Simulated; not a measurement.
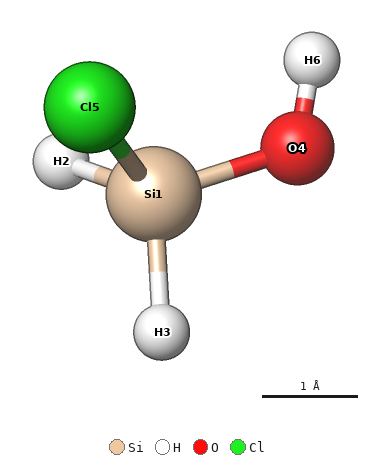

*The structure (ball-and-stick view, seen at a tilt; atoms are numbered from 1 in the order of the input).*

SiH3ClO: single-point calculation

SiH3ClO, computed with RKS PBE-QIDH (frozen core)/def2-TZVPP.

The geometry comes from this level: PBE0-D4/def2-TZVP.

**The input**
```yaml
crystal:
  periodic: [false, false, false]
  atoms:
    - {symbol: Si, position_ang: [-0.523581, 0.781443, -0.674729]}
    - {symbol: H, position_ang: [-1.056910, 1.710679, -1.696941]}
    - {symbol: H, position_ang: [-1.408692, 0.655070, 0.497142]}
    - {symbol: O, position_ang: [-0.327668, -0.729117, -1.262016]}
    - {symbol: Cl, position_ang: [1.266764, 1.583543, -0.061960]}
    - {symbol: H, position_ang: [0.230622, -0.854823, -2.030904]}
basis:
  gaussian: {orbitals: def2-TZVPP}
hamiltonian: {xc: {name: PBE-QIDH}}
```

Run on 4 threads of Arm Neoverse V2, 23 GiB of memory available, shared host.

Launch command:
```bash
dft run in.yaml --threads 4 --pin off --events-out ev --progress --plain --max-ram 9574MiB
```

**Output**
```
Functional definition: PBE-QIDH
  name "PBE-QIDH"
  cite "Brémond, Sancho-García, Pérez-Jiménez & Adamo, J. Chem. Phys. 141, 031101 (2014) doi:10.1063/1.4890314"
  cite "Perdew, Burke & Ernzerhof, Phys. Rev. Lett. 77, 3865 (1996) doi:10.1103/PhysRevLett.77.3865"
  parameter a = 3^(-1/3)
  parameter c = 1/3
  exchange = (1 - a)*pbe_x + a*exact_x
  correlation = (1 - c)*pbe_c + c*(mp2_os + mp2_ss)
925 factors; integrals over basis functions are off by at most 8.3e-4 eV
mean field evaluation 1: about -22477.6097 eV, gradient 4.0e1 eV
mean field evaluation 2: about -22477.7476 eV, gradient 4.0e1 eV
mean field evaluation 4: about -22480.3510 eV, gradient 2.2e0 eV
mean field evaluation 8: about -22480.3724 eV, gradient 1.3e-1 eV
mean field evaluation 16: about -22480.3724 eV, gradient 2.6e-5 eV
mean field -22480.37242395 eV, -826.1384488364 hartree, gradient 5.4e-6 eV, S^2 0.000000; 0 other end points of the search recorded, 0 dependent functions left out
11 core orbitals not correlated: weight in the atoms' cores, before any rotation towards them, 1.000 or more for the frozen orbitals, at most 0.000 for the correlated occupied ones
reference -22480.37243475 eV, -826.1384492335 hartree; 10, 10 occupied and 136, 136 virtual orbitals, 925 factors
second order -16.94840747 eV of doubles, -0.00000000 eV of singles
Total energy: -22486.02190391 eV, -826.3460633957 hartree
```

**Summary**

- outcome: converged
- total energy: −22486.0219 eV
- mean-field energy: −22480.3724 eV
- SCF solution under orbital rotations: stable
- wall time: 1.4 s (CPU time 5 s)
- peak memory: 0.52 GiB
